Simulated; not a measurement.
CH5BFSi (charge +1): single-point calculation

System: CH5BFSi, charge +1.
Method: RKS PBE-D4/def2-TZVPP.

The geometry comes from this level: PBE0-D4/def2-TZVP.

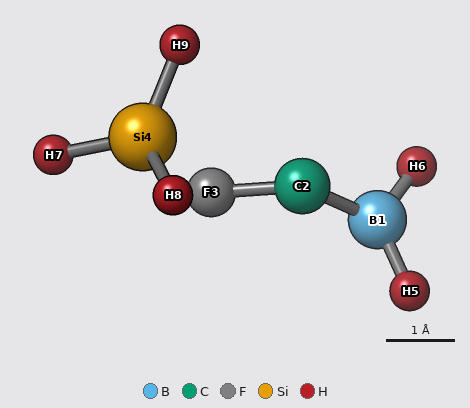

**Figure 1.** The input geometry (ball-and-stick view, seen at a tilt; atoms are numbered from 1 in the order of the input). Bond lengths as drawn: B–C 1.46 Å, B–H 1.20 Å, C–F 1.37 Å and H–Si 1.47 Å.

Input
```yaml
crystal:
  periodic: [false, false, false]
  atoms:
    - {symbol: B, position_ang: [0.377978, 1.577897, -1.496341]}
    - {symbol: C, position_ang: [0.319181, 0.524393, -0.493625]}
    - {symbol: F, position_ang: [-0.804401, -0.043264, 0.059173]}
    - {symbol: Si, position_ang: [-0.288977, -1.394664, 1.324356]}
    - {symbol: H, position_ang: [0.554670, 1.233702, -2.630412]}
    - {symbol: H, position_ang: [0.584618, 2.695494, -1.120145]}
    - {symbol: H, position_ang: [-1.660108, -1.766806, 1.701103]}
    - {symbol: H, position_ang: [0.441242, -2.279392, 0.409553]}
    - {symbol: H, position_ang: [0.475788, -0.547370, 2.246340]}
basis:
  gaussian: {orbitals: def2-TZVPP}
total_charge: 1
hamiltonian: {xc: pbe, dispersion: d4}
```

Machine: 2 threads of Intel Xeon @ 2.50GHz, 11 GiB of memory available, shared host.

Launch command:
```bash
dft run in.yaml --threads 2 --pin off --events-out ev --progress --plain --max-ram 4352MiB
```

The program's output
```
Functional definition: PBE
  name "PBE"
  cite "Perdew, Burke & Ernzerhof, Phys. Rev. Lett. 77, 3865 (1996) doi:10.1103/PhysRevLett.77.3865"
  parent pbe
  parameter kappa = 0.804
  parameter beta = 0.06672455060314922
  exchange = pbe_x(kappa = kappa, mu = beta*pi^2/3)
  correlation = pbe_c(beta = beta)
1088 factors; their error is unknown
mean field evaluation 1: about -12362.3978 eV, gradient 5.8e1 eV
mean field evaluation 2: about -12343.3091 eV, gradient 1.1e2 eV
mean field evaluation 4: about -12368.4027 eV, gradient 1.3e1 eV
mean field evaluation 8: about -12368.9426 eV, gradient 7.0e-2 eV
mean field evaluation 16: about -12368.9105 eV, gradient 6.4e-5 eV
mean field -12368.91047868 eV, -454.5490761430 hartree, gradient 6.4e-5 eV, S^2 0.000000; 0 other end points of the search recorded, 0 dependent functions left out
reference -12368.91052935 eV, -454.5490780048 hartree; 19, 19 occupied and 186, 186 virtual orbitals, 1088 factors
Total energy: -12369.02578267 eV, -454.5533134862 hartree
```

Summary

| quantity | value |
| --- | --- |
| outcome | converged |
| total energy | −12369.0258 eV |
| mean-field energy | −12368.9105 eV |
| dispersion energy | −0.1153 eV |
| SCF solution under orbital rotations | stable |
| wall time | 3.3 s (CPU time 6.2 s) |
| peak memory | 0.23 GiB |
